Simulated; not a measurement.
# Si2W: the cost of one run

Computed with an electronic-structure code (DFT LDA, scalar-relativistic, plane waves, PAW, unless a step's input says otherwise).

2 further runs of the same task are left out: 2 set aside as unsound or not needed.

## Step 1: The starting structure

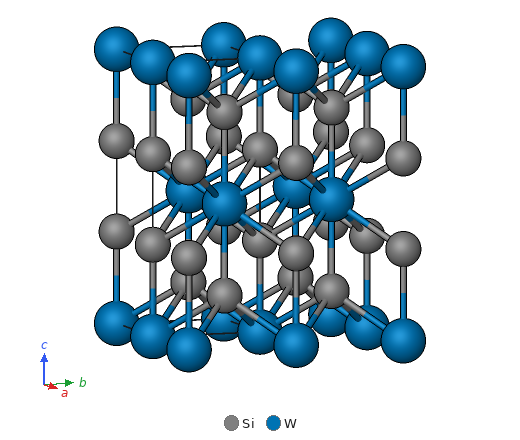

Start, viewed slightly off an axis; silicon grey, tungsten blue. 2×2×1 cells are drawn. Atoms on the faces are drawn again on the opposite ones. The cell drawn here is the conventional one.

As a file:

```cif
data_structure
_symmetry_space_group_name_H-M 'P 1'
_symmetry_Int_Tables_number 1
_cell_length_a 4.4933
_cell_length_b 4.4933
_cell_length_c 4.4933
_cell_angle_alpha 138.483
_cell_angle_beta 138.483
_cell_angle_gamma 60.163
_cell_volume 39.45
loop_
_atom_site_label
_atom_site_type_symbol
_atom_site_fract_x
_atom_site_fract_y
_atom_site_fract_z
_atom_site_occupancy
Si1 Si 0.33459 0.33459 0.00000 1
Si2 Si 0.66541 0.66541 0.00000 1
W1 W 0.00000 0.00000 0.00000 1
```

This cell was relaxed beforehand with the same method: volume 13.15 Å³/atom, gap on the mesh none (metal).

## Step 2: The cell under 3 GPa

What is minimised here is the enthalpy; the energy can go up as the cell is squeezed.

The input, input.yaml:

```yaml
crystal:
  lattice:
    - [-1.5925585895, 1.5925585895, 3.8881440848]
    - [1.5925585895, -1.5925585895, 3.8881440848]
    - [1.5925585895, 1.5925585895, -3.8881440848]
  atoms:
    - { symbol: Si, position: [0.3345900793, 0.3345900793, 0.0] }
    - { symbol: Si, position: [0.6654099207, 0.6654099207, 0.0] }
    - { symbol: W, position: [0.0, 0.0, 0.0] }
basis:
  ecutwfc: 420
kpoints:
  mp_grid: { grid: [18, 18, 18] }
hamiltonian:
  xc: lda
scf:
  occupations: { method: fermi_dirac, width: 0.15 }
output:
  forces: true
  stress: true
  eigenvalues: true
relax:
  adjacent_minimum: "off"
  f_tol: 0.001
  max_steps: 60
  cell: { stress_tol: 0.02, p_target: 3.0 }
```

Command:

```console
> dft run input.yaml --threads 1 --pin off --max-ram 3072MiB --backend cpu --events-out ev --progress --plain --runs-dir out
```

What time and memory should one allow on 1 thread of Intel Xeon Platinum 8259CL at 2.50GHz (Skylake/Cascade Lake), shared host?

About 1.9 min, with a peak of 0.66 GiB.
